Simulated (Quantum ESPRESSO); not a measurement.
# The valence band of Be2C as photoemission sees it

Aim: the valence spectrum of Be2C from He I to hard X-rays, and which orbitals make each feature.

Program: Quantum ESPRESSO 7.5. Level of theory: DFT, PBE, plane waves, ultrasoft GBRV pseudopotentials, scalar-relativistic. Results are calculated unless marked as measured.

The database entry behind the starting cell differs from later determinations by our own check (0.1 to 0.3 % short, probably kX units), so it need not match the best structure at ambient conditions.

## (1) The starting structure

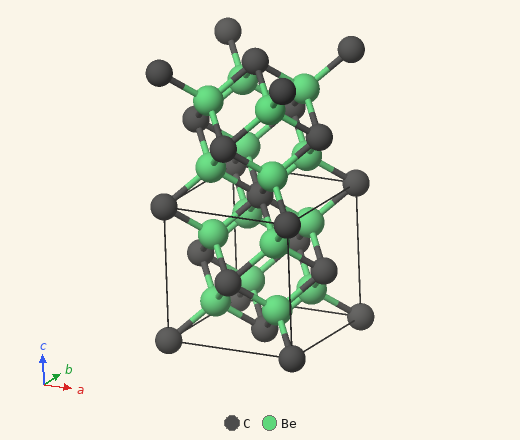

Start, viewed slightly off an axis; carbon dark grey, beryllium green. 1×1×2 cells are drawn. This picture shows the conventional cell, with its axes. Some periodic images of atoms are drawn too.

## (2) The base run: self-consistent run

First the self-consistent run; potential, DOS and bands follow from it in later steps.

Contents of scf.in:

```
&control
  calculation = 'scf'
  prefix = 'pes'
  outdir = './tmp'
  pseudo_dir = './pp'
  tprnfor = .true.
  tstress = .true.
/
&system
  ibrav = 0
  nat = 3
  ntyp = 2
  ecutwfc = 40.0
  ecutrho = 200.0
  occupations = 'smearing'
  nbnd = 16
  smearing = 'fd'
  degauss = 0.00367
/
&electrons
  conv_thr = 1.8e-08
  mixing_beta = 0.5
  electron_maxstep = 120
/
ATOMIC_SPECIES
C 12.0110 c_pbe_v1.2.uspp.F.UPF
Be 9.0122 be_pbe_v1.4.uspp.F.UPF
CELL_PARAMETERS angstrom
 0.000000000 2.165000000 2.165000000
 2.165000000 0.000000000 2.165000000
 2.165000000 2.165000000 0.000000000
ATOMIC_POSITIONS crystal
C 0.000000000 0.000000000 0.000000000
Be 0.750000000 0.750000000 0.750000000
Be 0.250000000 0.250000000 0.250000000
K_POINTS automatic
14 14 14 0 0 0
```

Command:

```sh
OMP_NUM_THREADS=1 mpirun -n 4 pw.x -nk 4 -in scf.in > scf.out
```

The program printed:

```text
Program PWSCF v.7.5 starts

     This program is part of the open-source Quantum ESPRESSO suite
     for quantum simulation of materials; please cite
         "P. Giannozzi et al., J. Phys.:Condens. Matter 21 395502 (2009);
         "P. Giannozzi et al., J. Phys.:Condens. Matter 29 465901 (2017);
         "P. Giannozzi et al., J. Chem. Phys. 152 154105 (2020);
          URL
     in publications or presentations arising from this work. More details at

     Parallel version (MPI & OpenMP), running on       4 processor cores
     Number of MPI processes:                 4
     Threads/MPI process:                     1

     MPI processes distributed on     1 nodes
     136818 MiB available memory on the printing compute node when the environment starts

     Current dimensions of program PWSCF are:
     Max number of different atomic species (ntypx) = 10
     Max number of k-points (npk) =  40000
     Max angular momentum in pseudopotentials (lmaxx) =  4
     Message from routine setup:
     using ibrav=0 with symmetry is DISCOURAGED, use correct ibrav instead

     K-points division:     npool     =       4
     Subspace diagonalization in iterative solution of the eigenvalue problem:
     a serial algorithm will be used

     G-vector sticks info
     --------------------
     sticks:   dense  smooth     PW     G-vecs:    dense   smooth      PW
     Sum         463     367    121                 6567     4645     941

     Using Slab Decomposition

     bravais-lattice index     =            0
     lattice parameter (alat)  =       5.7859  a.u.
     unit-cell volume          =     136.9621 (a.u.)^3
     number of atoms/cell      =            3
     number of atomic types    =            2
     number of electrons       =        12.00
     number of Kohn-Sham states=           16
     kinetic-energy cutoff     =      40.0000  Ry
     charge density cutoff     =     200.0000  Ry
     scf convergence threshold =      1.8E-08
     mixing beta               =       0.5000
     number of iterations used =            8  plain     mixing
     Exchange-correlation=  SLA  PW   PBX  PBC
                           (   1   4   3   4   0   0   0)

     celldm(1)=   5.785911  celldm(2)=   0.000000  celldm(3)=   0.000000
     celldm(4)=   0.000000  celldm(5)=   0.000000  celldm(6)=   0.000000

     crystal axes: (cart. coord. in units of alat)
               a(1) = (   0.000000   0.707107   0.707107 )
               a(2) = (   0.707107   0.000000   0.707107 )
               a(3) = (   0.707107   0.707107   0.000000 )

     reciprocal axes: (cart. coord. in units 2 pi/alat)
               b(1) = ( -0.707107  0.707107  0.707107 )
               b(2) = (  0.707107 -0.707107  0.707107 )
               b(3) = (  0.707107  0.707107 -0.707107 )

     PseudoPot. # 1 for C  read from file:
     ./pp/c_pbe_v1.2.uspp.F.UPF
     Pseudo is Ultrasoft + core correction, Zval =  4.0
     Generated by new atomic code, or converted to UPF format
     Using radial grid of  721 points,  4 beta functions with:
                l(1) =   0
                l(2) =   0
                l(3) =   1
                l(4) =   1
     Q(r) pseudized with  8 coefficients,  rinner =    1.100   1.100   1.100

     PseudoPot. # 2 for Be read from file:
     ./pp/be_pbe_v1.4.uspp.F.UPF
     Pseudo is Ultrasoft, Zval =  4.0
     Generated by new atomic code, or converted to UPF format
     Using radial grid of  769 points,  6 beta functions with:
                l(1) =   0
                l(2) =   0
                l(3) =   0
                l(4) =   1
                l(5) =   1
                l(6) =   2
     Q(r) pseudized with 10 coefficients,  rinner =    1.000   1.000   1.000
                                                       1.000   1.000

     atomic species   valence    mass     pseudopotential
     C                 4.00    12.01100     C ( 1.00)
     Be                4.00     9.01220     Be( 1.00)

     48 Sym. Ops., with inversion, found

   Cartesian axes

     site n.     atom                  positions (alat units)
         1        C      tau(   1) = (   0.0000000   0.0000000   0.0000000  )
         2        Be     tau(   2) = (   1.0606602   1.0606602   1.0606602  )
         3        Be     tau(   3) = (   0.3535534   0.3535534   0.3535534  )

     number of k points=   104  Fermi-Dirac smearing, width (Ry)=  0.0037

     Number of k-points >= 100: set verbosity='high' to print them.

     Dense  grid:     6567 G-vectors     FFT dimensions: (  27,  27,  27)

     Smooth grid:     4645 G-vectors     FFT dimensions: (  24,  24,  24)

     Estimated max dynamical RAM per process >      14.14 MB

     Estimated total dynamical RAM >      51.73 MB

     Initial potential from superposition of free atoms

     starting charge      11.9996, renormalised to      12.0000
     Starting wfcs are   14 randomized atomic wfcs +    2 random wfcs

     total cpu time spent up to now is        0.3 secs

     per-process dynamical memory:    15.2 Mb

     Self-consistent Calculation

     iteration #  1     ecut=    40.00 Ry     beta= 0.50
     Davidson diagonalization with overlap
     ethr =  1.00E-02,  avg # of iterations =  5.2

     total cpu time spent up to now is        0.7 secs

     total energy              =     -67.97495258 Ry
     estimated scf accuracy    <       0.25097556 Ry

     iteration #  2     ecut=    40.00 Ry     beta= 0.50
     Davidson diagonalization with overlap
     ethr =  2.09E-03,  avg # of iterations =  1.5

     total cpu time spent up to now is        1.0 secs

     total energy              =     -68.03233876 Ry
     estimated scf accuracy    <       0.01560550 Ry

     iteration #  3     ecut=    40.00 Ry     beta= 0.50
     Davidson diagonalization with overlap
     ethr =  1.30E-04,  avg # of iterations =  1.8

     total cpu time spent up to now is        1.3 secs

     total energy              =     -68.03426106 Ry
     estimated scf accuracy    <       0.00200880 Ry

     iteration #  4     ecut=    40.00 Ry     beta= 0.50
     Davidson diagonalization with overlap
     ethr =  1.67E-05,  avg # of iterations =  1.9

     total cpu time spent up to now is        1.5 secs

     total energy              =     -68.03428097 Ry
     estimated scf accuracy    <       0.00002168 Ry

     iteration #  5     ecut=    40.00 Ry     beta= 0.50
     Davidson diagonalization with overlap
     ethr =  1.81E-07,  avg # of iterations =  2.4

     total cpu time spent up to now is        1.8 secs

     total energy              =     -68.03428692 Ry
     estimated scf accuracy    <       0.00000166 Ry

     iteration #  6     ecut=    40.00 Ry     beta= 0.50
     Davidson diagonalization with overlap
     ethr =  1.38E-08,  avg # of iterations =  1.2

     total cpu time spent up to now is        2.1 secs

     End of self-consistent calculation

     Number of k-points >= 100: set verbosity='high' to print the bands.

     the Fermi energy is    10.6502 ev

!    total energy              =     -68.03428724 Ry
     estimated scf accuracy    <          1.6E-09 Ry
     smearing contrib. (-TS)   =      -0.00000000 Ry
     internal energy E=F+TS    =     -68.03428724 Ry

     The total energy is F=E-TS. E is the sum of the following terms:
     one-electron contribution =     -27.06956136 Ry
     hartree contribution      =      10.43082943 Ry
     xc contribution           =     -13.96589375 Ry
     ewald contribution        =     -37.42966155 Ry

     convergence has been achieved in   6 iterations

     Forces acting on atoms (cartesian axes, Ry/au):

     atom    1 type  1   force =     0.00000000    0.00000000   -0.00000000
     atom    2 type  2   force =    -0.00000000    0.00000000    0.00000000
     atom    3 type  2   force =    -0.00000000   -0.00000000    0.00000000

     Total force =     0.000000     Total SCF correction =     0.000000

     Computing stress (Cartesian axis) and pressure

          total   stress  (Ry/bohr**3)                   (kbar)     P=       -2.78
  -0.00001893   0.00000000  -0.00000000           -2.78        0.00       -0.00
   0.00000000  -0.00001893  -0.00000000            0.00       -2.78       -0.00
  -0.00000000   0.00000000  -0.00001893           -0.00        0.00       -2.78

     XML data file, charge density, pseudopotentials, collected wavefunctions

     Called by init_run:

     Called by electrons:

     Called by c_bands:

     Called by *egterg:

     Called by h_psi:
                                        0.00s GPU  (     576 calls)

     General routines

     Parallel routines

=------------------------------------------------------------------------------=
   JOB DONE.
=------------------------------------------------------------------------------=
```

Run time: 2.8 s. Hardware: 4 MPI ranks of Arm Neoverse V2, shared host; 11 s of CPU time.

Numbers from this step:

```
free energy       : -925.6536 eV
Fermi energy      : 10.65 eV
pressure          : -0.2780 GPa
gap on the k-mesh : 1.173 eV
```

At this level the gap is 1.17 eV on the k-mesh of the self-consistent run, which can miss the band edges.

(Continued in part 2 of 11.)

[Logs are printed without paths, hosts, clocks, repeated set-up lines and the standing remarks that a program may print on its own settings, such as how far it seeks lower states.]

[Hosts, paths, dates, database ids (printed as entryN), source tags and the programs' standing remarks are cut or masked in the printed files.]

[Maps of the electrostatic potential energy from the unnamed code leave out the sawtooth potential of an applied field or a dipole correction, so their vacuum need not be flat; work functions include it.]

[Peak lists hold at most the 14 tallest peaks of each spectrum; further lines can be left out.]
